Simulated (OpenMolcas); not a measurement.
Multiconfigurational calculation for Cu³⁺

Cu³⁺, among 5 point charges of −2.6 e at 2.24 Å, trigonal bipyramid (D3h), axial distortion 1.08, whose field is part of the energies. Computed at this level: state-averaged SS-CASPT2, IPEA shift 0.25, imaginary shift 0.1 hartree, closed shells 3s 3p correlated, active space 8 electrons in the shell 3d, basis ANO-RCC-VDZP, DKH2 scalar Hamiltonian, spin-orbit coupling by RASSI with atomic mean-field integrals (OpenMolcas).

**Results in brief**

- outcome: converged
- energy of the lowest spin-free term: −1660.27375 hartree
- energy of the lowest spin-orbit level: −1660.27960 hartree
- CASPT2 correlation energy: −0.4153 hartree
- largest spread among components of a term: 51.5 cm⁻¹
- lowest reference weight: 0.943
- hardware: 1 thread of Intel Xeon @ 2.50GHz (Skylake/Cascade Lake), 176 GiB of memory available, shared host
- wall time: 3.1 s

**Remarks**

The components of ³E, which symmetry makes degenerate, are split by 51 cm⁻¹ in CASPT2. This is an artefact; the levels of such states rest on averages and are uncertain by about as much. Caveats: point charges lack covalency, field too small at true ligand charges.

**The input**
```
&GATEWAY
Coord
1

Cu 0.0 0.0 0.0
Basis=ANO-RCC-VDZP
Group=NoSym
NoMove
AngMom=0.0 0.0 0.0
AMFI
XField
5 Angstrom 0
2.240000 0.000000 0.000000 -2.600000
-1.120000 1.939897 0.000000 -2.600000
-1.120000 -1.939897 0.000000 -2.600000
0.000000 0.000000 2.419200 -2.600000
0.000000 0.000000 -2.419200 -2.600000
&SEWARD
&RASSCF
FileOrb=start.orb
Symmetry=1
Spin=3
nActEl=8 0 0
Inactive=9
Ras2=5
CIRoot=10 10 1
SDav=10
CIMx=300
Iter=120 100
PrWF=0.3
OrbListing=Nothing
MaxOrb=0
>>> COPY $Project.JobIph JOB001
&RASSCF
FileOrb=start.orb
Symmetry=1
Spin=1
nActEl=8 0 0
Inactive=9
Ras2=5
CIRoot=15 15 1
SDav=15
CIMx=300
Iter=120 100
PrWF=0.3
OrbListing=Nothing
MaxOrb=0
>>> COPY $Project.JobIph JOB002
&RASSI
NrOfJobIphs=2 10 15
1 2 3 4 5 6 7 8 9 10
1 2 3 4 5 6 7 8 9 10 11 12 13 14 15
IphNames
JOB001
JOB002
EJob
SpinOrbit
DIPRint=1.0
SOCoupling=1000.0
Subsets=2
Property=9
'ANGMOM' 1 'ANGMOM' 2 'ANGMOM' 3 'MLTPL  1' 1 'MLTPL  1' 2 'MLTPL  1' 3
'AMFI' 1 'AMFI' 2 'AMFI' 3
SOProperty=3
'ANGMOM' 1 'ANGMOM' 2 'ANGMOM' 3
>>> COPY JOB001 $Project.JobIph
&CASPT2
Multistate=10 1 2 3 4 5 6 7 8 9 10
NoMult
Frozen=5
IPEA=0.25
Imaginary=0.1
MaxIter=60
WThr=0.0 0.3 0.05
PrWF=0.5
NoMix
>>> COPY JOB002 $Project.JobIph
&CASPT2
Multistate=15 1 2 3 4 5 6 7 8 9 10 11 12 13 14 15
NoMult
Frozen=5
IPEA=0.25
Imaginary=0.1
MaxIter=60
WThr=0.0 0.3 0.05
PrWF=0.5
NoMix
```

The file start.orb holds starting orbitals from an earlier step. A driver script formed the levels outside the program, from RASSI's spin-orbit matrix and the CASPT2 energies (for multi-state variants, the effective Hamiltonian), averaged over the components of each term or state. The log and the time are those of the CASPT2 step.

Launched with:
```bash
OMP_NUM_THREADS=1 MOLCAS_MEM=1689 MOLCAS_PROJECT=a pymolcas a.inp > a.log  # once for each step of the input, in one work folder
```

**The program's output (extracts)**
```
--- CASPT2 ---
Orbital specifications:
      -----------------------

      Symmetry species                           1
                                                 a
      Frozen orbitals                            5
      Inactive orbitals                          4
      Active orbitals                            5
      Secondary orbitals                        20
      Deleted orbitals                           0
      Number of basis functions                 34
Type of calculation                        SS-CASPT2
      Fock operator                              state-specific
      IPEA shift                                 0.25
      Real shift                                 0.00
      Imaginary shift                            0.10
      The input orbitals will be transformed to quasi-canonical
Reference energy:       -1659.8584880148
      E2 (Non-variational):      -0.4150698316
      Shift correction:          -0.0000767663
      E2 (Variational):          -0.4151465980
      Total energy:           -1660.2736346127
      Residual norm:              0.0000000783
      Reference weight:           0.95061
      Contributions to the CASPT2 correlation energy
      Active & Virtual Only:         -0.2009243898
      One Inactive Excited:          -0.1650691757
      Two Inactive Excited:          -0.0490762661
Reference energy:       -1659.8584880144
      E2 (Non-variational):      -0.4153041338
      Shift correction:          -0.0000769222
      E2 (Variational):          -0.4153810559
      Total energy:           -1660.2738690703
      Residual norm:              0.0000000793
      Reference weight:           0.95055
      Contributions to the CASPT2 correlation energy
      Active & Virtual Only:         -0.2009857355
      One Inactive Excited:          -0.1652421212
      Two Inactive Excited:          -0.0490762770
::    CASPT2 Root  1     Total energy:  -1660.27363461
::    CASPT2 Root  2     Total energy:  -1660.27386907
::    CASPT2 Root  3     Total energy:  -1660.27182165
::    CASPT2 Root  4     Total energy:  -1660.27182177
::    CASPT2 Root  5     Total energy:  -1660.26936354
::    CASPT2 Root  6     Total energy:  -1660.26935204
::    CASPT2 Root  7     Total energy:  -1660.26647411
::    CASPT2 Root  8     Total energy:  -1660.18356308
::    CASPT2 Root  9     Total energy:  -1660.18356308
::    CASPT2 Root 10     Total energy:  -1660.17990605
--- CASPT2 ---
Orbital specifications:
      -----------------------

      Symmetry species                           1
                                                 a
      Frozen orbitals                            5
      Inactive orbitals                          4
      Active orbitals                            5
      Secondary orbitals                        20
      Deleted orbitals                           0
      Number of basis functions                 34
Type of calculation                        SS-CASPT2
      Fock operator                              state-specific
      IPEA shift                                 0.25
      Real shift                                 0.00
      Imaginary shift                            0.10
      The input orbitals will be transformed to quasi-canonical
Reference energy:       -1659.7728507785
      E2 (Non-variational):      -0.4319852200
      Shift correction:          -0.0000832408
      E2 (Variational):          -0.4320684607
      Total energy:           -1660.2049192392
      Residual norm:              0.0000000458
      Reference weight:           0.94751
      Contributions to the CASPT2 correlation energy
      Active & Virtual Only:         -0.2074694093
      One Inactive Excited:          -0.1673455868
      Two Inactive Excited:          -0.0571702239
Reference energy:       -1659.7721237039
      E2 (Non-variational):      -0.4321226383
      Shift correction:          -0.0000833245
      E2 (Variational):          -0.4322059628
      Total energy:           -1660.2043296667
      Residual norm:              0.0000000412
      Reference weight:           0.94746
      Contributions to the CASPT2 correlation energy
      Active & Virtual Only:         -0.2075023501
      One Inactive Excited:          -0.1673634082
      Two Inactive Excited:          -0.0572568800
::    CASPT2 Root  1     Total energy:  -1660.20491924
::    CASPT2 Root  2     Total energy:  -1660.20432967
::    CASPT2 Root  3     Total energy:  -1660.20432246
::    CASPT2 Root  4     Total energy:  -1660.20100405
::    CASPT2 Root  5     Total energy:  -1660.20100412
::    CASPT2 Root  6     Total energy:  -1660.15377654
::    CASPT2 Root  7     Total energy:  -1660.15111061
::    CASPT2 Root  8     Total energy:  -1660.15111083
::    CASPT2 Root  9     Total energy:  -1660.15024567
::    CASPT2 Root 10     Total energy:  -1660.15035799
::    CASPT2 Root 11     Total energy:  -1660.14597934
::    CASPT2 Root 12     Total energy:  -1660.14609486
::    CASPT2 Root 13     Total energy:  -1660.14840238
::    CASPT2 Root 14     Total energy:  -1660.14839014
::    CASPT2 Root 15     Total energy:  -1659.99418907
```

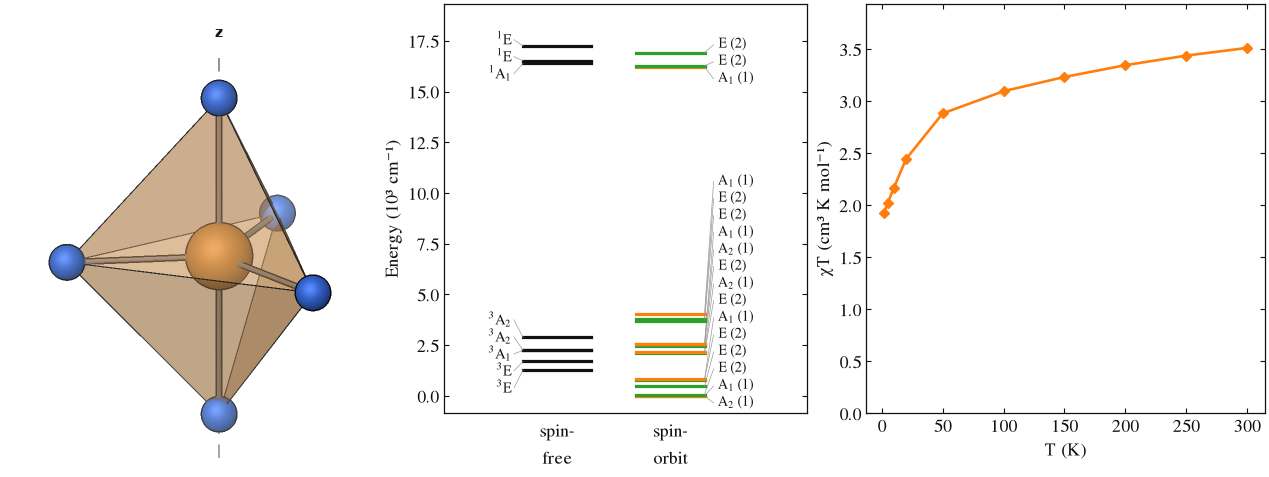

*Cu³⁺ (3d⁸) among 5 point charges of −2.6 e at 2.24 Å, arranged as: trigonal bipyramid (D3h), axial distortion 1.08, with its levels and susceptibility. Labels give the representation in O, Td, D4 or D3 as the site allows (double group for half-integer spin) where it could be assigned and, in brackets, the degeneracy; spin-free states, where drawn, share the zero of the spin-orbit levels. Powder susceptibility by Van Vleck's formula.*

The ground level is A₂, non-degenerate, 100 % from states of spin multiplicity 3. The next level lies only 0.31 cm⁻¹ higher, so the two form a quasi-doublet; the first real gap is 69 cm⁻¹. The lowest spin-free state is ³E, from the free-ion F term; of the same spin there follow at 424 cm⁻¹ (³E), 963 cm⁻¹ (³A₁) and 966 cm⁻¹ (³A₂) above it. χT is 1.93 cm³ K mol⁻¹ at 2 K and 3.51 at 300 K, an effective moment of 5.30 μB.
